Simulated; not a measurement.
**GaP (F-43m): refractive index against wavelength**

The refractive index of GaP (F-43m) below the direct gap (1.83 eV on the mesh) is read from one computed spectrum, n = √(Re ε).

It takes space group F-43m (No. 216, cubic). The conventional cell has a = 5.451 Å, b = 5.451 Å, c = 5.451 Å, α = 90.00°, β = 90.00°, γ = 90.00°. Ga on site a has 4 P at 2.36 Å as nearest neighbours. P on site c has 4 Ga at 2.36 Å as nearest neighbours.

Method: PBE, independent particles, k-mesh 8×8×8 with interpolation inside its cells, Gaussian parameter 0.1 eV.

Launch of the response step: `dft run input.yaml --threads 4 --pin off --max-ram 8192MiB --backend cpu --events-out ev --progress --plain --runs-dir out`. The run took 3 s, on 4 threads of Intel(R) Xeon(R) CPU @ 2.60GHz (Ice Lake), on a shared host.

```
wavelength (nm)  photon energy E (eV)       n
           3000                 0.413  3.3156
           2000                 0.620  3.3356
           1550                 0.800  3.3603
           1310                 0.946  3.3862
           1064                 1.165       ?
```

In the single-oscillator model n² − 1 = E₀E_d/(E₀² − E²), so 1/(n² − 1) = E₀/E_d − E²/(E₀E_d) is linear in E².

Working, on the rows shown:

| x = E² (eV²) | y = 1/(n² − 1) |
| --- | --- |
| 0.170801 | 0.100068 |
| 0.384302 | 0.0987535 |
| 0.639837 | 0.0971665 |
| 0.895757 | 0.0955443 |

Means: x̄ = 0.52267, ȳ = 0.097883. Σ(x − x̄)(y − ȳ) = -0.001846, Σ(x − x̄)² = 0.2959. Slope = -0.001846 / 0.2959 = -0.006238; intercept = ȳ − slope · x̄ = 0.10114. Turned back into n, the line misses the rows shown by at most 0.00023.

**Question.** Fill in the last column of the withheld row.

**Answer.** At x = 1.3578 the line gives y = 0.092673, that is 3.4337. The run gave 3.4360, so the extrapolation is off by 0.0023, 1.9 % of the range in the table.

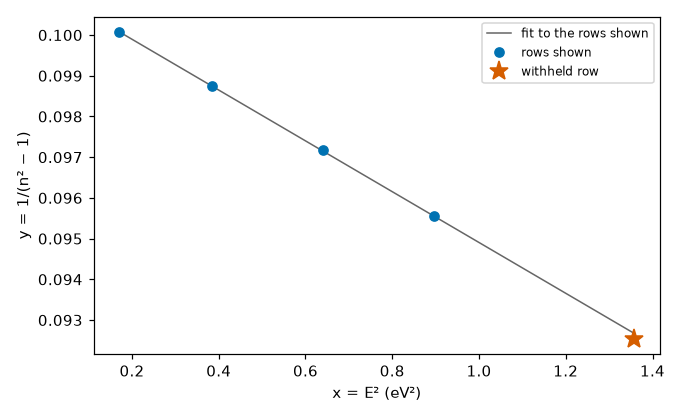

Refitted with all rows, the slope is -0.006342 and the intercept 0.10119. These give E₀ = √(intercept/−slope) = 3.99 eV and E_d = E₀/intercept = 39.5 eV; E₀ is 2.2 times the direct gap. The electronic limit at long wavelengths, without lattice vibrations, is n = √(1 + 1/intercept) = 3.299. Excitons are left out and so are local fields; PBE gaps are as a rule too small. Spin-orbit coupling is left out.

[Logs are printed without paths, hosts, clocks, repeated set-up lines and the standing remarks that a program may print on its own settings, such as how far it seeks lower states.]
